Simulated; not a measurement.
# O_i (8-fold void) in SiO2 (P3_121), charge 0, part 2 of 2

Aim: the structure, spin and electronic states of O_i (8-fold void) in SiO2 (P3_121) with charge 0. The model is a cell of 72 host atoms with 1 O put in.

Plane-wave PAW DFT, r2SCAN; relaxation and single points of a defect supercell.

So far: Starting point; Geometry, r2SCAN.

### Step 3. Levels and charges at this geometry

Level of this step: plane-wave PAW DFT, r2SCAN; single point of a neutral defect supercell on the structure relaxed with r2SCAN; PAW set soft_1.

The relaxed structure is kept and the sampling changed to a 2×2×2 shifted mesh. This run also reports how far each state near the gap is spread, and the spin density at the nuclei.

The sampling is now a 2×2×2 shifted mesh.

q0_M2.point/input.yaml reads:

```yaml
crystal:
  checkpoint: "../q0_M2.relax.run"
  host: checkpoint
basis:
  ecutwfc: 500
  xc_grid: 2
hamiltonian:
  xc: r2scan
  pseudopotentials: { kind: paw, paw: { folder: soft_1 } }
kpoints:
  mp_grid: { grid: [2, 2, 2], shift: [0.5, 0.5, 0.5] }
magnetization:
  spin_polarized: true
  initial_magnetization: 2
  spin_locking: { lock_magnetization: hard }
scf:
  occupations: { method: fermi_dirac, width: 0.01 }
  max_iter: 60
output:
  forces: true
  eigenvalues: true
  charged_corrections:
    epsilon: [2.49, 2.49, 2.52]
    static_epsilon: [4.64, 4.64, 4.86]
    defect_position: [1.0, 0.173454, 0.083333]
  eigenstates: { localisation: true }
  populations: true
  efg: {}
  band_densities: [{ bands: [v1, v1] }, { bands: [c1, c1] }]
  write_density: true
  write_potential: true
  volumetric_format: npy
  elf: true
checkpoint:
  read: "../q0_M2.relax.run"
  write: "../q0_M2.point.run"
  compress: false
  write_wavefunctions: false
  write_every: 100000
```

Run with:

```sh
$ dft run input.yaml --threads 8 --pin off --max-ram 22609MiB --backend cpu --events-out ev --progress --plain --runs-dir out
```

Numbers of over 12 decimals in the logs are rounded to 6 here.

What it wrote:

```text
[...]
crystal.checkpoint: the structure is that of <dir>, a `relax` run, at its step 6: its result, under r2scan at a charge of 0 e; 73 atoms read, 0 with a starting moment; crystal.structure_sha256 for this input is
[...]
Crystal: 73 atoms, lattice volume = 908.797 Å³
Basis set: ecut = 500 eV, 23025 PW (Γ), exchange–correlation on 144×144×160 points (8 copies of the dense FFT grid, shifted against one another)
Bands: 269, of which v1, the nominal top of the filled ones, is band 195 counted from 1 (194 counted from 0)
Symmetry: 1 space group operations
[...]
k-points: 4 of 8 (time reversal used)
[...]
Stability of the state it starts from, as read at its close in the collinear treatment: not read, because the mixer in use, unlike msr1, does not test its closes by its own steps (another_mixer); its run was given moments
Starting moments: Σ|m| = 2 μB on 73 of 73 sites; this step starts from the density that it was given
[...]
SCF iter   6: F=-43285.025553 eV  HF=-43285.025553 eV  |F-HF|=1.83e-8  |Δ(HF+E_count)|=   6.12e-8  Δρ=2.48e-6 (↑1.80e-6 ↓2.48e-6)  dr2=7.01e-8  dr2_τ=4.82e-10  dr2_m=1.51e-9  M=2.000 μB ∫|m|=2.130 μB  ethr=2.56e-11  ⟨swp⟩=13.6  Hψ=14398  notcnv=0
SCF 1 converged in 6 iterations: F = -43285.025553 eV  dr2 = 7.01e-8
[...]
this state was not tested for a lower state beside it, because the mixer in use, unlike msr1, does not test its closes by its own steps (another_mixer; see scf.mixing.algorithm and scf.lower_state_search)
SCF converged after 6 iterations
Magnetization: 2.0000 μB (196.0000 up, 194.0000 down)
Absolute magnetization: 2.1304 μB (∫|ρ↑−ρ↓|, with the PAW one-centre terms)
[...]
Per-site moments (μB) at R_I (Å): [(-0.000445632, 0.666633), (-0.000318189, 0.664388), (9.707750225350257e-5, 0.662201), [... 70 left out ...]
Free energy (F): -43285.025553 eV
[...]
Internal energy: -43285.025553 eV  (E = F + TS)
E sigma→0 (E₀):  -43285.025553 eV
Fermi energy:    3.948193 (↑ 5.653530, ↓ 3.948193) eV
[...]
--- Forces (eV/Å), atoms counted from 1 ---
  atom   1  Si    -0.00104380    -0.00204435     0.00522880
  atom   2  Si    -0.00417066    -0.01252214    -0.00588188
  [... 2 atoms left out ...]
  atom   5  O     -0.00191065     0.00305296     0.00415973
  atom   6  O     -0.00238059    -0.00122179    -0.00845462
  atom   7  O     -0.00064014     0.00742716    -0.00349305
  [... 5 atoms left out ...]
  atom  13  O      0.00088426    -0.00278745     0.00129222
  [... 25 atoms left out ...]
  atom  39  Si     0.00031149    -0.00596247     0.01318918
  [... 4 atoms left out ...]
  atom  44  O      0.00206462     0.00128580     0.01212380
  [... 9 atoms left out ...]
  atom  54  O     -0.00552833    -0.00236048    -0.00646473
  [... 4 atoms left out ...]
  atom  59  O      0.00234383    -0.00058710    -0.00655452
  [... 13 atoms left out ...]
  atom  73  O     -0.00366394     0.00290908     0.00006584
  max |Σ_I F_I| component: 1.81e-3 eV/Å
--- PAW observables at the nuclei: V_zz in 10²¹ V/m², potentials from the cell's mean, atoms counted from 1 ---
  atom   1  Si V_zz =    +1.332849   η = 0.0445   by run symmetry: allowed
            electrostatic potential = -1354.019601 V   contact ρ = 12844.984524 e/Å³   contact ρ_s (e/Å³): all electrons -0.005870, valence -0.005669
  [... 6 lines on atoms farther from the defect left out ...]
  atom   5  O  V_zz =    +9.338293   η = 0.1895   by run symmetry: allowed
[...]
atom   6  O  V_zz =    +8.666765   η = 0.1998   by run symmetry: allowed
[...]
atom   7  O  V_zz =    +9.471527   η = 0.0469   by run symmetry: allowed
[...]
atom  13  O  V_zz =    +9.337849   η = 0.2232   by run symmetry: allowed
[...]
atom  39  Si V_zz =    +1.337791   η = 0.0644   by run symmetry: allowed
[...]
atom  44  O  V_zz =    +9.358118   η = 0.2241   by run symmetry: allowed
[...]
atom  54  O  V_zz =    +8.659430   η = 0.2035   by run symmetry: allowed
[...]
atom  59  O  V_zz =    +9.479130   η = 0.0436   by run symmetry: allowed
[...]
atom  73  O  V_zz =   -26.421500   η = 0.0194   by run symmetry: allowed
[...]
--- Band table (eV; the first three rows and the last of 8) ---
[...]
[... further k-points left out ...]
--- Löwdin populations: 73 sites ---
  site symbol       q [e]    m [muB]
     0     Si      2.2114    -0.0089
     1     Si      2.2042    -0.0065
  [... 2 atoms left out ...]
     4      O      6.7867    -0.0001
     5      O      6.7491     0.1046
     6      O      6.7833     0.0289
  [... 5 atoms left out ...]
    12      O      6.7810     0.0202
  [... 25 atoms left out ...]
    38     Si      2.2110    -0.0087
  [... 4 atoms left out ...]
    43      O      6.7814     0.0196
  [... 9 atoms left out ...]
    53      O      6.7486     0.1054
  [... 4 atoms left out ...]
    58      O      6.7837     0.0278
  [... 13 atoms left out ...]
    72      O      6.1060     1.7309
  spilling = 0.013420 (of n_electrons = 390.000000)
--- Band densities, each state counted as filled ---
  window                                       electrons  max residual (eV)  cut levels
  bands: [v1, v1]                    1.000000 + 1.000000             1.1e-4           0
  bands: [c1, c1]                    1.000000 + 1.000000             7.8e-5           0
```

It took 2.3 min on 8 threads of Arm Neoverse V2, shared host; peak memory 10 GiB.

The column dr2 measures how far the density is from self-consistency, as an energy; F and HF (Harris–Foulkes) agree once it is small.

Under r2SCAN at a 2×2×2 shifted mesh the largest force component on this structure is 0.01 eV/Å.

States next to the filling edge at the first k-point, on the run's own zero (eigenstates.tsv). The participation number counts the atoms that a state is spread over, of 73; bands count from 0.

```
spin  band  energy (eV)  occupation  participation  largest share on  share
down   188        1.982        1.00           43.7               O58   0.04
down   189        2.013        1.00           41.3               O35   0.04
down   190        2.030        1.00           38.3               O60   0.06
down   191        2.058        1.00           38.2               O72   0.06
down   192        2.090        1.00           30.5               O18   0.10
down   193        2.860        1.00            2.5               O73   0.62
down   194        5.041        0.00            1.6               O73   0.77
down   195        5.055        0.00            1.6               O73   0.79
down   196        9.616        0.00           67.2               O70   0.02
down   197       10.305        0.00           50.1                O9   0.03
down   198       10.373        0.00           50.7               O35   0.03
  up   190        1.979        1.00           37.6               O61   0.05
  up   191        1.988        1.00           39.8               O73   0.05
  up   192        2.027        1.00           39.6                O5   0.05
  up   193        2.047        1.00           41.3               O73   0.05
  up   194        2.113        1.00           28.1               O73   0.10
  up   195        2.132        1.00           26.6               O73   0.09
  up   196        9.602        0.00           67.4               O70   0.02
  up   197       10.296        0.00           50.9                O8   0.03
  up   198       10.355        0.00           51.6               O35   0.03
  up   199       10.515        0.00           67.1               O62   0.02
  up   200       11.029        0.00           59.8               O41   0.03
```

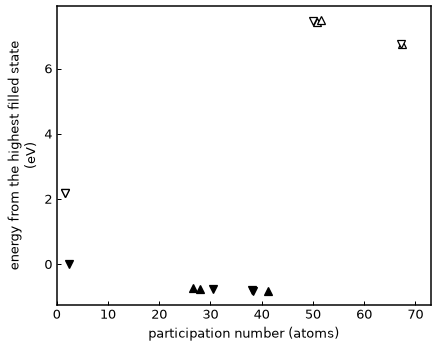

States next to the filling edge at the first k-point: energy against spread. Filled marks are occupied, open marks empty; triangles up and down are the spins.

Under r2SCAN at the first k-point of a 2×2×2 shifted mesh, the highest filled state is spin down, spread over 2 of 73 atoms, and the lowest empty one, 2.18 eV above it, is spin down, spread over 2 of 73 atoms.

Valence electrons by atom (Löwdin), nearest atoms first, with the excess over far atoms of the same element, which can also hold differences between inequivalent host sites (the log counts sites from 0):

```
atom  distance from the centre (Å)  electrons  excess
 O73                          0.16      6.106  -0.686
  O7                          2.36      6.783  -0.008
 O59                          2.37      6.784  -0.008
  O6                          2.37      6.749  -0.042
 O54                          2.37      6.749  -0.043
 Si1                          2.45      2.211   0.012
Si39                          2.46      2.211   0.012
 O44                          2.50      6.781  -0.010
```

The largest moments in the atoms' spheres: O73 1.59, O54 0.09, O6 0.09, O7 0.03, O59 0.03, O13 0.02 μB.

Isotropic hyperfine couplings from the contact spin densities (Fermi contact term with core polarisation, no dipolar part), the largest:

```
atom  isotope  distance from the centre (Å)  contact spin density (e/Å³)  A (MHz)
 O73      17O                          0.16                         1.18    -52.8
 O54      17O                          2.37                        0.444    -20.0
  O6      17O                          2.37                        0.437    -19.6
  O7      17O                          2.36                        0.176     -7.9
 O59      17O                          2.37                        0.167     -7.5
Si37     29Si                          3.04                      -0.0300      2.0
Si21     29Si                          3.04                      -0.0294      1.9
Si11     29Si                          2.84                      -0.0219      1.4
 Si2     29Si                          2.84                      -0.0218      1.4
  O5      17O                          2.75                      -0.0244      1.1
```

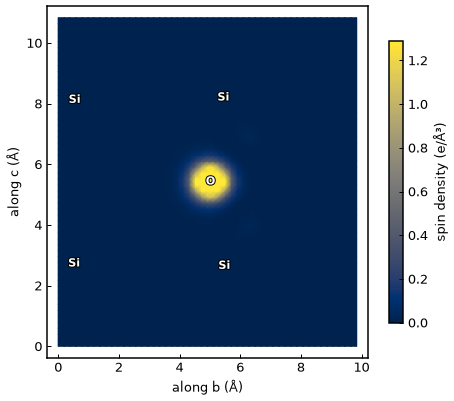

Spin density in the bc plane at fractional x = 0.000, through the centre, with atoms of Si and O within 0.45 Å of it.

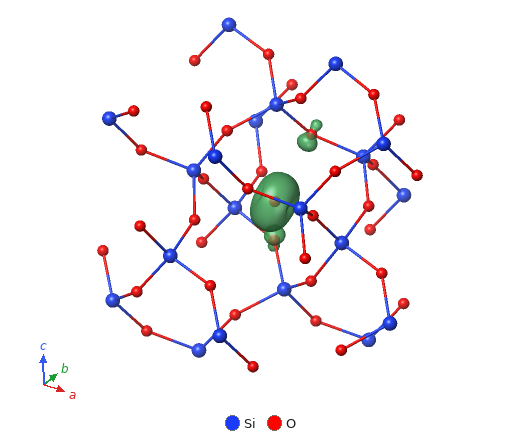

Surface of spin density = 0.16 e/Å³, which holds about 70 % of the integral of its size. Atoms within 5.5 Å of the centre are drawn.

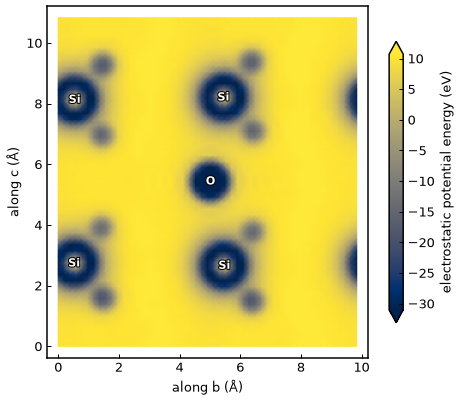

Electrostatic potential energy in the bc plane at fractional x = 0.000, through the centre, with atoms of Si and O within 0.45 Å of it. With pseudopotentials it is smooth inside the atoms' cores, unlike the true potential.

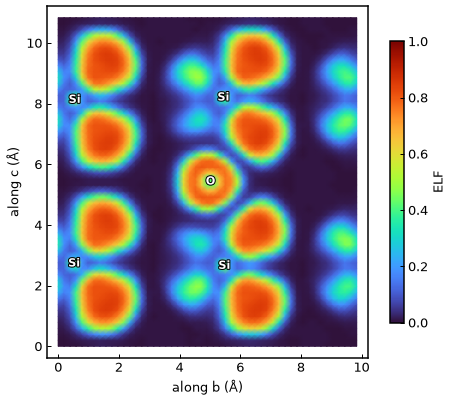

ELF in the bc plane at fractional x = 0.000, through the centre, with atoms of Si and O within 0.45 Å of it. It is the smooth field of the valence electrons, not physical close to the nuclei.

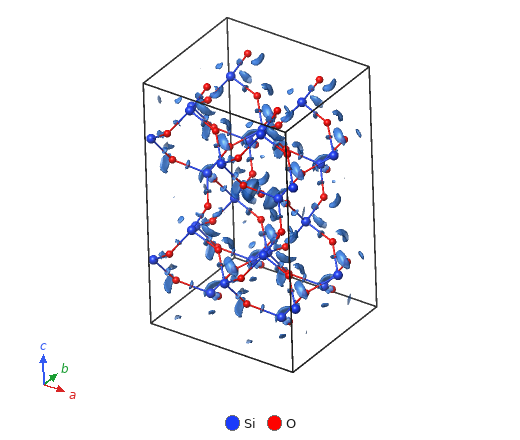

Surface of ELF = 0.85.

### Step 4. Outcome

```
charge                                                                 : 0
total moment                                                           : 2.00 μB, locked in the input
energy over the lowest state of this charge, uncorrected               : 1.13 eV
energy gained in the first finished relaxation of this state as set up : 3.37 eV, from the start as set up
largest displacement from the places given at the start                : 0.16 Å
neighbours of O73                                                      : O 2.26, O 2.27, O 2.46, O 2.47, Si 2.48, Si 2.49, O 2.52, O 2.52 Å
highest filled state at the first k-point                              : spin down, spread over 2 of 73 atoms
lowest empty state at the first k-point                                : 2.18 eV above it, spin down, spread over 2 of 73 atoms
largest moment in an atom's sphere                                     : 1.59 μB on O73
largest contact hyperfine coupling                                     : -53 MHz (17O, O73)
```

**Reading.** At charge 0 the cell relaxes by 3.37 eV from its start (a figure that depends in part on that start) in its first finished relaxation; after the last one (r2SCAN) atoms stand up to 0.16 Å from the places given at the start; at the first k-point the highest filled state is spread over 2 of 73 atoms and the lowest empty one lies 2.18 eV above it. Another run of this charge, with another spin or start, lies 1.13 eV lower under r2SCAN at a 2×2×2 shifted mesh, so this is not the ground state. The energy fell by 3.372 eV from the randomly displaced start; against the sites as typed, O73 ends farthest off, by 0.16 Å, once the mean shift is taken out. Keep in mind: r2SCAN makes the gap too small and tends to spread out bound carriers.

[Logs are printed without paths, hosts, clocks, repeated set-up lines and the standing remarks that a program may print on its own settings, such as how far it seeks lower states.]

[Hosts, paths, dates, database ids (printed as entryN), source tags and the programs' standing remarks are cut or masked in the printed files.]

[A defect's name tells the site on which it was built; relaxed atoms can leave that site.]

[For some hosts the program warned that the k-mesh of the response run may be too coarse for force constants and the static dielectric constant; such warnings are not shown here.]
